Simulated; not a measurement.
# WCl+ (septet): PBE, BLYP, r2SCAN, B97M-V, PBE0, B3LYP, wB97M-V, B2PLYP over vertical gaps between states, def2-QZVPP

Aim: run WCl+ (septet) with these functionals over vertical gaps between states, and hold them against the top wave-function level at the same points.

Program: an electronic-structure code, Gaussian basis. Level of theory: def2-QZVPP, all electrons in the functionals, frozen cores in the correlation of double hybrids and RPA. These are calculated values, not measurements.

To be run: PBE, BLYP, r2SCAN, B97M-V, PBE0, B3LYP, wB97M-V, B2PLYP, at charge 1, septet; charge 1, quintet; charge 1, nonet.

**1. The system**

The geometry is a PBE0/def2-TZVP stationary point (not a proven minimum). No spin-orbit coupling is included. Elements past krypton take def2 core potentials.

2 atoms, charge 1, spin multiplicity 7.

Atoms are counted from 1 here; the program's logs count them from 0.

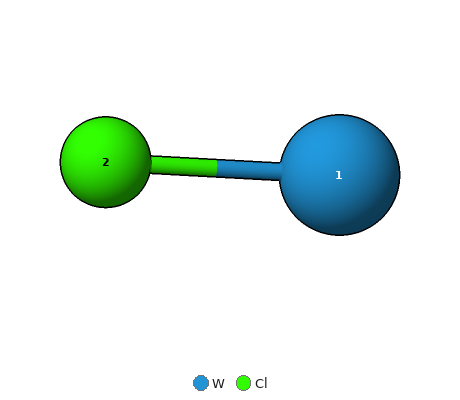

The geometry (tungsten blue, chlorine green); atoms are numbered from 1 in the order of the file.

No dispersion term is added; B97M-V, wB97M-V hold VV10 nonlocal correlation. B3LYP takes the VWN-RPA correlation.

The geometry shown and the zero of energy belong to the point charge 1, septet. The yardstick, UCCSD(T), and other wave-function levels (R restricted, U unrestricted, valence and pair active spaces) come from earlier runs.

**2. PBE, charge 1, septet**

in.yaml

```yaml
crystal:
  periodic: [false, false, false]
  atoms:
    - {symbol: W, position_ang: [0.000000, 0.000000, 0.000000]}
    - {symbol: Cl, position_ang: [0.000000, 0.000000, 2.513200]}
basis:
  gaussian: {orbitals: "def2-QZVPP.json"}
total_charge: 1
magnetization: {spin_polarized: true, initial_magnetization: 6}
hamiltonian: {xc: {name: PBE}}
output: {orbitals: {seedname: orbitals}}
```

The run is started by

```
> dft run in.yaml --threads 2 --pin off --events-out ev --progress --plain --max-ram 24576MiB --backend cuda --devices 0, --max-vram 18GiB
```

Log:

```text
Functional definition: PBE
  name "PBE"
  cite "Perdew, Burke & Ernzerhof, Phys. Rev. Lett. 77, 3865 (1996) doi:10.1103/PhysRevLett.77.3865"
  parent pbe
  parameter kappa = 0.804
  parameter beta = 0.06672455060314922
  exchange = pbe_x(kappa = kappa, mu = beta*pi^2/3)
  correlation = pbe_c(beta = beta)
749 factors; their error is unknown
mean field evaluation 1: about -14327.9693 eV, gradient 2.8e1 eV
mean field evaluation 2: about -14326.0711 eV, gradient 3.6e1 eV
mean field evaluation 4: about -14331.9412 eV, gradient 3.2e0 eV
mean field evaluation 8: about -14331.9867 eV, gradient 6.5e-2 eV
mean field evaluation 16: about -14330.3143 eV, gradient 8.9e0 eV
mean field evaluation 32: about -14330.9888 eV, gradient 2.6e0 eV
mean field evaluation 64: about -14330.1802 eV, gradient 5.8e0 eV
mean field evaluation 96: about -14331.1319 eV, gradient 1.9e0 eV
mean field -14331.98668980 eV, -526.6907962808 hartree, gradient 6.6e-5 eV, S^2 12.007248; 11 other end points of the search recorded, 0 dependent functions left out
reference -14331.98673193 eV, -526.6907978290 hartree; 18, 12 occupied and 133, 139 virtual orbitals, 749 factors
Total energy: -14331.98673193 eV, -526.6907978290 hartree
```

Run time: 14 s. Hardware: 1 × H100 (card shared with other runs) with 2 threads of AMD EPYC 7R13, shared host; peak host memory 0.81 GiB.

From the report: ⟨S²⟩ of the determinant 12.007 (pure septet: 12.00).

**3. PBE, charge 1, quintet**

in.yaml: that of step 2 with these lines changed.

```diff
@@ -8,3 +8,3 @@
 total_charge: 1
-magnetization: {spin_polarized: true, initial_magnetization: 6}
+magnetization: {spin_polarized: true, initial_magnetization: 4}
 hamiltonian: {xc: {name: PBE}}
```

Same command.

Log, shortened:

```text
Functional definition: PBE
  name "PBE"
  cite "Perdew, Burke & Ernzerhof, Phys. Rev. Lett. 77, 3865 (1996) doi:10.1103/PhysRevLett.77.3865"
  parent pbe
[...]
749 factors; their error is unknown
[...]
mean field -14334.32297285 eV, -526.7766530992 hartree, gradient 6.3e-6 eV, S^2 6.100691; 13 other end points of the search recorded, 0 dependent functions left out
reference -14334.32301065 eV, -526.7766544882 hartree; 17, 13 occupied and 134, 138 virtual orbitals, 749 factors
Total energy: -14334.32301065 eV, -526.7766544882 hartree
```

Wall time 6 s (1 × H100 (card shared with other runs) with 2 threads of AMD EPYC 7R13, shared host); peak host memory 0.81 GiB.

From the report: ⟨S²⟩ of the determinant 6.101 (pure quintet: 6.00).

From charge 1, septet: -53.9 kcal/mol.

**4. PBE, charge 1, nonet**

in.yaml: that of step 3 with these lines changed.

```diff
@@ -8,3 +8,3 @@
 total_charge: 1
-magnetization: {spin_polarized: true, initial_magnetization: 4}
+magnetization: {spin_polarized: true, initial_magnetization: 8}
 hamiltonian: {xc: {name: PBE}}
```

The command is unchanged.

Log:

```text
Functional definition: PBE
  name "PBE"
  cite "Perdew, Burke & Ernzerhof, Phys. Rev. Lett. 77, 3865 (1996) doi:10.1103/PhysRevLett.77.3865"
  parent pbe
  parameter kappa = 0.804
  parameter beta = 0.06672455060314922
  exchange = pbe_x(kappa = kappa, mu = beta*pi^2/3)
  correlation = pbe_c(beta = beta)
749 factors; their error is unknown
mean field evaluation 1: about -14319.7213 eV, gradient 3.2e1 eV
mean field evaluation 2: about -14266.1301 eV, gradient 8.9e1 eV
mean field evaluation 4: about -14324.7378 eV, gradient 1.0e1 eV
mean field evaluation 8: about -14325.2176 eV, gradient 1.0e-1 eV
mean field evaluation 16: about -14324.4375 eV, gradient 8.6e0 eV
mean field evaluation 32: about -14325.1927 eV, gradient 2.2e0 eV
mean field -14325.21769678 eV, -526.4420403752 hartree, gradient 1.3e-5 eV, S^2 20.003600; 4 other end points of the search recorded, 0 dependent functions left out
reference -14325.21774410 eV, -526.4420421144 hartree; 19, 11 occupied and 132, 140 virtual orbitals, 749 factors
Total energy: -14325.21774410 eV, -526.4420421144 hartree
```

Wall time 5.5 s (1 × H100 (card shared with other runs) with 2 threads of AMD EPYC 7R13, shared host); peak host memory 0.8 GiB.

From the report: ⟨S²⟩ of the determinant 20.004 (pure nonet: 20.00).

From charge 1, septet: +156.1 kcal/mol.

**5. BLYP, charge 1, septet**

in.yaml: that of step 4 with these lines changed.

```diff
@@ -8,4 +8,3 @@
 total_charge: 1
-magnetization: {spin_polarized: true, initial_magnetization: 8}
-hamiltonian: {xc: {name: PBE}}
-output: {orbitals: {seedname: orbitals}}
+magnetization: {spin_polarized: true, initial_magnetization: 6}
+hamiltonian: {xc: {name: BLYP}}
```

Launched as before.

Log, shortened:

```text
Functional definition: BLYP
  name "BLYP"
  cite "Becke, Phys. Rev. A 38, 3098 (1988) doi:10.1103/PhysRevA.38.3098"
  cite "Lee, Yang & Parr, Phys. Rev. B 37, 785 (1988) doi:10.1103/PhysRevB.37.785"
[...]
749 factors; their error is unknown
[...]
mean field -14335.63201755 eV, -526.8247596045 hartree, gradient 3.6e-5 eV, S^2 12.004405; 11 other end points of the search recorded, 0 dependent functions left out
reference -14335.63228675 eV, -526.8247694975 hartree; 18, 12 occupied and 133, 139 virtual orbitals, 749 factors
Total energy: -14335.63228675 eV, -526.8247694975 hartree
```

It took 19 s on 1 × H100 (card shared with other runs) with 2 threads of AMD EPYC 7R13, shared host; peak host memory 0.81 GiB.

From the report: ⟨S²⟩ of the determinant 12.004 (pure septet: 12.00).

**6. BLYP, charge 1, quintet**

in.yaml: that of step 5 with these lines changed.

```diff
@@ -8,3 +8,3 @@
 total_charge: 1
-magnetization: {spin_polarized: true, initial_magnetization: 6}
+magnetization: {spin_polarized: true, initial_magnetization: 4}
 hamiltonian: {xc: {name: BLYP}}
```

The command is unchanged.

Log, shortened:

```text
Functional definition: BLYP
  name "BLYP"
  cite "Becke, Phys. Rev. A 38, 3098 (1988) doi:10.1103/PhysRevA.38.3098"
  cite "Lee, Yang & Parr, Phys. Rev. B 37, 785 (1988) doi:10.1103/PhysRevB.37.785"
[...]
749 factors; their error is unknown
[...]
mean field -14338.13049391 eV, -526.9165769173 hartree, gradient 3.4e-6 eV, S^2 6.058322; 13 other end points of the search recorded, 0 dependent functions left out
reference -14338.13075809 eV, -526.9165866258 hartree; 17, 13 occupied and 134, 138 virtual orbitals, 749 factors
Total energy: -14338.13075809 eV, -526.9165866258 hartree
```

Run time: 10 s. Hardware: 1 × H100 (card shared with other runs) with 2 threads of AMD EPYC 7R13, shared host; peak host memory 0.81 GiB.

From the report: ⟨S²⟩ of the determinant 6.058 (pure quintet: 6.00).

From charge 1, septet: -57.6 kcal/mol.

**7. BLYP, charge 1, nonet**

in.yaml: that of step 6 with these lines changed.

```diff
@@ -8,3 +8,3 @@
 total_charge: 1
-magnetization: {spin_polarized: true, initial_magnetization: 4}
+magnetization: {spin_polarized: true, initial_magnetization: 8}
 hamiltonian: {xc: {name: BLYP}}
```

The command is unchanged.

Log:

```text
Functional definition: BLYP
  name "BLYP"
  cite "Becke, Phys. Rev. A 38, 3098 (1988) doi:10.1103/PhysRevA.38.3098"
  cite "Lee, Yang & Parr, Phys. Rev. B 37, 785 (1988) doi:10.1103/PhysRevB.37.785"
  parameter beta = 0.0042
  parameter a = 0.04918
  parameter b = 0.132
  parameter c = 0.2533
  parameter d = 0.349
  exchange = b88_x(beta = beta)
  correlation = lyp_c(a = a, b = b, c = c, d = d)
749 factors; their error is unknown
mean field evaluation 1: about -14322.9887 eV, gradient 3.2e1 eV
mean field evaluation 2: about -14260.6542 eV, gradient 9.1e1 eV
mean field evaluation 4: about -14328.0172 eV, gradient 1.1e1 eV
mean field evaluation 8: about -14328.6123 eV, gradient 1.0e-1 eV
mean field evaluation 16: about -14327.8625 eV, gradient 8.0e0 eV
mean field evaluation 32: about -14328.1981 eV, gradient 9.7e-1 eV
mean field -14328.61236056 eV, -526.5667919681 hartree, gradient 2.0e-5 eV, S^2 20.002454; 5 other end points of the search recorded, 0 dependent functions left out
reference -14328.61264047 eV, -526.5668022549 hartree; 19, 11 occupied and 132, 140 virtual orbitals, 749 factors
Total energy: -14328.61264047 eV, -526.5668022549 hartree
```

Run time: 8 s. Hardware: 1 × H100 (card shared with other runs) with 2 threads of AMD EPYC 7R13, shared host; peak host memory 0.8 GiB.

From the report: ⟨S²⟩ of the determinant 20.002 (pure nonet: 20.00).

From charge 1, septet: +161.9 kcal/mol.

**8. r2SCAN, charge 1, septet**

in.yaml: that of step 7 with these lines changed.

```diff
@@ -8,3 +8,3 @@
 total_charge: 1
-magnetization: {spin_polarized: true, initial_magnetization: 8}
-hamiltonian: {xc: {name: BLYP}}
+magnetization: {spin_polarized: true, initial_magnetization: 6}
+hamiltonian: {xc: {name: r2SCAN}}
```

Launched as before.

Log, shortened:

```text
Functional definition: r2SCAN
  name "r2SCAN"
  cite "Furness, Kaplan, Ning, Perdew & Sun, J. Phys. Chem. Lett. 11, 8208 (2020) doi:10.1021/acs.jpclett.0c02405"
  cite "Furness, Kaplan, Ning, Perdew & Sun, J. Phys. Chem. Lett. 11, 9248 (2020) doi:10.1021/acs.jpclett.0c03077"
  parent r2scan
[...]
749 factors; their error is unknown
[...]
mean field -14336.69174098 eV, -526.8637037222 hartree, gradient 9.0e-6 eV, S^2 12.012302; 7 other end points of the search recorded, 0 dependent functions left out
reference -14336.69175480 eV, -526.8637042302 hartree; 18, 12 occupied and 133, 139 virtual orbitals, 749 factors
Total energy: -14336.69175480 eV, -526.8637042302 hartree
```

It took 12 s on 1 × H100 (card shared with other runs) with 2 threads of AMD EPYC 7R13, shared host; peak host memory 0.83 GiB.

From the report: ⟨S²⟩ of the determinant 12.012 (pure septet: 12.00).

**9. r2SCAN, charge 1, quintet**

in.yaml: that of step 8 with these lines changed.

```diff
@@ -8,3 +8,3 @@
 total_charge: 1
-magnetization: {spin_polarized: true, initial_magnetization: 6}
+magnetization: {spin_polarized: true, initial_magnetization: 4}
 hamiltonian: {xc: {name: r2SCAN}}
```

Same command.

Log, shortened:

```text
Functional definition: r2SCAN
  name "r2SCAN"
  cite "Furness, Kaplan, Ning, Perdew & Sun, J. Phys. Chem. Lett. 11, 8208 (2020) doi:10.1021/acs.jpclett.0c02405"
  cite "Furness, Kaplan, Ning, Perdew & Sun, J. Phys. Chem. Lett. 11, 9248 (2020) doi:10.1021/acs.jpclett.0c03077"
  parent r2scan
[...]
749 factors; their error is unknown
[...]
mean field -14338.77798869 eV, -526.9403719116 hartree, gradient 9.6e-6 eV, S^2 6.125674; 13 other end points of the search recorded, 0 dependent functions left out
reference -14338.77800126 eV, -526.9403723736 hartree; 17, 13 occupied and 134, 138 virtual orbitals, 749 factors
Total energy: -14338.77800126 eV, -526.9403723736 hartree
```

It took 14 s on 1 × H100 (card shared with other runs) with 2 threads of AMD EPYC 7R13, shared host; peak host memory 0.84 GiB.

From the report: ⟨S²⟩ of the determinant 6.126 (pure quintet: 6.00).

From charge 1, septet: -48.1 kcal/mol.

**10. r2SCAN, charge 1, nonet**

in.yaml: that of step 9 with these lines changed.

```diff
@@ -8,3 +8,3 @@
 total_charge: 1
-magnetization: {spin_polarized: true, initial_magnetization: 4}
+magnetization: {spin_polarized: true, initial_magnetization: 8}
 hamiltonian: {xc: {name: r2SCAN}}
```

Same command.

Log, shortened:

```text
Functional definition: r2SCAN
  name "r2SCAN"
  cite "Furness, Kaplan, Ning, Perdew & Sun, J. Phys. Chem. Lett. 11, 8208 (2020) doi:10.1021/acs.jpclett.0c02405"
  cite "Furness, Kaplan, Ning, Perdew & Sun, J. Phys. Chem. Lett. 11, 9248 (2020) doi:10.1021/acs.jpclett.0c03077"
  parent r2scan
[...]
749 factors; their error is unknown
[...]
mean field -14329.83276391 eV, -526.6116409643 hartree, gradient 1.3e-5 eV, S^2 20.007537; 4 other end points of the search recorded, 0 dependent functions left out
reference -14329.83278126 eV, -526.6116416016 hartree; 19, 11 occupied and 132, 140 virtual orbitals, 749 factors
Total energy: -14329.83278126 eV, -526.6116416016 hartree
```

Run time: 8 s. Hardware: 1 × H100 (card shared with other runs) with 2 threads of AMD EPYC 7R13, shared host; peak host memory 0.84 GiB.

From the report: ⟨S²⟩ of the determinant 20.008 (pure nonet: 20.00).

From charge 1, septet: +158.2 kcal/mol.

**11. B97M-V, charge 1, septet**

in.yaml: that of step 10 with these lines changed.

```diff
@@ -8,3 +8,3 @@
 total_charge: 1
-magnetization: {spin_polarized: true, initial_magnetization: 8}
-hamiltonian: {xc: {name: r2SCAN}}
+magnetization: {spin_polarized: true, initial_magnetization: 6}
+hamiltonian: {xc: {name: B97M-V}}
```

Launched as before.

Log, shortened:

```text
Functional definition: B97M-V
  name "B97M-V"
  cite "Mardirossian & Head-Gordon, J. Chem. Phys. 142, 074111 (2015) doi:10.1063/1.4907719"
  cite "Becke, J. Chem. Phys. 107, 8554 (1997) doi:10.1063/1.475007"
  cite "Vydrov & Van Voorhis, J. Chem. Phys. 133, 244103 (2010) doi:10.1063/1.3521275"
  # Of w^i u^j: cxij and so on, Table III.
[...]
  gx(w, u) = cx00 + cx01*u + cx02*u^2 + (cx10 + cx11*u)*w
  gss(w, u) = css00 + css02*u^2 + css10*w + (css32*w^3 + css42*w^4)*u^2
  gos(w, u) = cos00 + cos01*u + cos03*u^3 + cos10*w + cos32*w^3*u^2
[...]
      + integral(e_c_pw_mod_opposite_spin*gos(b97_w_opposite, b97_u_opposite)) + vv10(b, c)
749 factors; their error is unknown
[...]
mean field -14332.96601681 eV, -526.7267858844 hartree, gradient 7.0e-6 eV, S^2 12.008685; 13 other end points of the search recorded, 0 dependent functions left out
reference -14332.96608002 eV, -526.7267882072 hartree; 18, 12 occupied and 133, 139 virtual orbitals, 749 factors
Total energy: -14332.96608002 eV, -526.7267882072 hartree
```

It took 27 s on 1 × H100 (card shared with other runs) with 2 threads of AMD EPYC 7R13, shared host; peak host memory 0.94 GiB.

From the report: ⟨S²⟩ of the determinant 12.009 (pure septet: 12.00).

**12. B97M-V, charge 1, quintet**

in.yaml: that of step 11 with these lines changed.

```diff
@@ -8,3 +8,3 @@
 total_charge: 1
-magnetization: {spin_polarized: true, initial_magnetization: 6}
+magnetization: {spin_polarized: true, initial_magnetization: 4}
 hamiltonian: {xc: {name: B97M-V}}
```

The command is unchanged.

Log, shortened:

```text
Functional definition: B97M-V
  name "B97M-V"
  cite "Mardirossian & Head-Gordon, J. Chem. Phys. 142, 074111 (2015) doi:10.1063/1.4907719"
  cite "Becke, J. Chem. Phys. 107, 8554 (1997) doi:10.1063/1.475007"
  cite "Vydrov & Van Voorhis, J. Chem. Phys. 133, 244103 (2010) doi:10.1063/1.3521275"
  # Of w^i u^j: cxij and so on, Table III.
[...]
  gx(w, u) = cx00 + cx01*u + cx02*u^2 + (cx10 + cx11*u)*w
  gss(w, u) = css00 + css02*u^2 + css10*w + (css32*w^3 + css42*w^4)*u^2
  gos(w, u) = cos00 + cos01*u + cos03*u^3 + cos10*w + cos32*w^3*u^2
[...]
      + integral(e_c_pw_mod_opposite_spin*gos(b97_w_opposite, b97_u_opposite)) + vv10(b, c)
749 factors; their error is unknown
[...]
mean field -14335.20194206 eV, -526.8089546218 hartree, gradient 8.9e-6 eV, S^2 6.111780; 13 other end points of the search recorded, 0 dependent functions left out
reference -14335.20199635 eV, -526.8089566171 hartree; 17, 13 occupied and 134, 138 virtual orbitals, 749 factors
Total energy: -14335.20199635 eV, -526.8089566171 hartree
```

It took 12 s on 1 × H100 (card shared with other runs) with 2 threads of AMD EPYC 7R13, shared host; peak host memory 0.92 GiB.

From the report: ⟨S²⟩ of the determinant 6.112 (pure quintet: 6.00).

From charge 1, septet: -51.6 kcal/mol.

**13. B97M-V, charge 1, nonet**

in.yaml: that of step 12 with these lines changed.

```diff
@@ -8,3 +8,3 @@
 total_charge: 1
-magnetization: {spin_polarized: true, initial_magnetization: 4}
+magnetization: {spin_polarized: true, initial_magnetization: 8}
 hamiltonian: {xc: {name: B97M-V}}
```

The command is unchanged.

Log, shortened:

```text
Functional definition: B97M-V
  name "B97M-V"
  cite "Mardirossian & Head-Gordon, J. Chem. Phys. 142, 074111 (2015) doi:10.1063/1.4907719"
  cite "Becke, J. Chem. Phys. 107, 8554 (1997) doi:10.1063/1.475007"
  cite "Vydrov & Van Voorhis, J. Chem. Phys. 133, 244103 (2010) doi:10.1063/1.3521275"
  # Of w^i u^j: cxij and so on, Table III.
[...]
  gx(w, u) = cx00 + cx01*u + cx02*u^2 + (cx10 + cx11*u)*w
  gss(w, u) = css00 + css02*u^2 + css10*w + (css32*w^3 + css42*w^4)*u^2
  gos(w, u) = cos00 + cos01*u + cos03*u^3 + cos10*w + cos32*w^3*u^2
[...]
      + integral(e_c_pw_mod_opposite_spin*gos(b97_w_opposite, b97_u_opposite)) + vv10(b, c)
749 factors; their error is unknown
[...]
mean field -14325.85982862 eV, -526.4656382853 hartree, gradient 4.9e-6 eV, S^2 20.004855; 4 other end points of the search recorded, 0 dependent functions left out
reference -14325.85989564 eV, -526.4656407482 hartree; 19, 11 occupied and 132, 140 virtual orbitals, 749 factors
Total energy: -14325.85989564 eV, -526.4656407482 hartree
```

Wall time 7.5 s (1 × H100 (card shared with other runs) with 2 threads of AMD EPYC 7R13, shared host); peak host memory 0.93 GiB.

From the report: ⟨S²⟩ of the determinant 20.005 (pure nonet: 20.00).

From charge 1, septet: +163.9 kcal/mol.

**14. PBE0, charge 1, septet**

in.yaml: that of step 13 with these lines changed.

```diff
@@ -8,3 +8,4 @@
 total_charge: 1
-magnetization: {spin_polarized: true, initial_magnetization: 8}
-hamiltonian: {xc: {name: B97M-V}}
+magnetization: {spin_polarized: true, initial_magnetization: 6}
+hamiltonian: {xc: {name: PBE0}}
+output: {orbitals: {seedname: orbitals}}
```

Same command.

Log:

```text
Functional definition: PBE0
  name "PBE0"
  cite "Adamo & Barone, J. Chem. Phys. 110, 6158 (1999) doi:10.1063/1.478522"
  cite "Perdew, Burke & Ernzerhof, Phys. Rev. Lett. 77, 3865 (1996) doi:10.1103/PhysRevLett.77.3865"
  parent pbe
  parameter a = 0.25
  parameter kappa = 0.804
  parameter beta = 0.06672455060314922
  exchange = (1 - a)*pbe_x(kappa = kappa, mu = beta*pi^2/3) + a*exact_x
  correlation = pbe_c(beta = beta)
840 factors; their error is unknown
mean field evaluation 1: about -14330.0413 eV, gradient 2.1e1 eV
mean field evaluation 2: about -14330.8018 eV, gradient 1.8e1 eV
mean field evaluation 4: about -14332.0364 eV, gradient 1.1e0 eV
mean field evaluation 8: about -14332.0445 eV, gradient 4.0e-2 eV
mean field evaluation 16: about -14332.0735 eV, gradient 1.6e-4 eV
mean field evaluation 32: about -14332.0735 eV, gradient 1.3e-5 eV
mean field -14332.07354487 eV, -526.6939881456 hartree, gradient 1.3e-5 eV, S^2 12.008635; 4 other end points of the search recorded, 0 dependent functions left out
reference -14332.07357598 eV, -526.6939892889 hartree; 18, 12 occupied and 133, 139 virtual orbitals, 840 factors
Total energy: -14332.07357598 eV, -526.6939892889 hartree
```

It took 10 s on 1 × H100 (card shared with other runs) with 2 threads of AMD EPYC 7R13, shared host; peak host memory 0.81 GiB.

From the report: ⟨S²⟩ of the determinant 12.009 (pure septet: 12.00).

**15. PBE0, charge 1, quintet**

in.yaml: that of step 14 with these lines changed.

```diff
@@ -8,3 +8,3 @@
 total_charge: 1
-magnetization: {spin_polarized: true, initial_magnetization: 6}
+magnetization: {spin_polarized: true, initial_magnetization: 4}
 hamiltonian: {xc: {name: PBE0}}
```

Same command.

Log, shortened:

```text
Functional definition: PBE0
  name "PBE0"
  cite "Adamo & Barone, J. Chem. Phys. 110, 6158 (1999) doi:10.1063/1.478522"
  cite "Perdew, Burke & Ernzerhof, Phys. Rev. Lett. 77, 3865 (1996) doi:10.1103/PhysRevLett.77.3865"
  parent pbe
[...]
840 factors; their error is unknown
[...]
mean field -14334.05160750 eV, -526.7666806065 hartree, gradient 1.4e-5 eV, S^2 6.091502; 8 other end points of the search recorded, 0 dependent functions left out
reference -14334.05163504 eV, -526.7666816184 hartree; 17, 13 occupied and 134, 138 virtual orbitals, 840 factors
Total energy: -14334.05163504 eV, -526.7666816184 hartree
```

Run time: 10 s. Hardware: 1 × H100 (card shared with other runs) with 2 threads of AMD EPYC 7R13, shared host; peak host memory 0.84 GiB.

From the report: ⟨S²⟩ of the determinant 6.092 (pure quintet: 6.00).

From charge 1, septet: -45.6 kcal/mol.

(Part 1 of 2 ends here.)
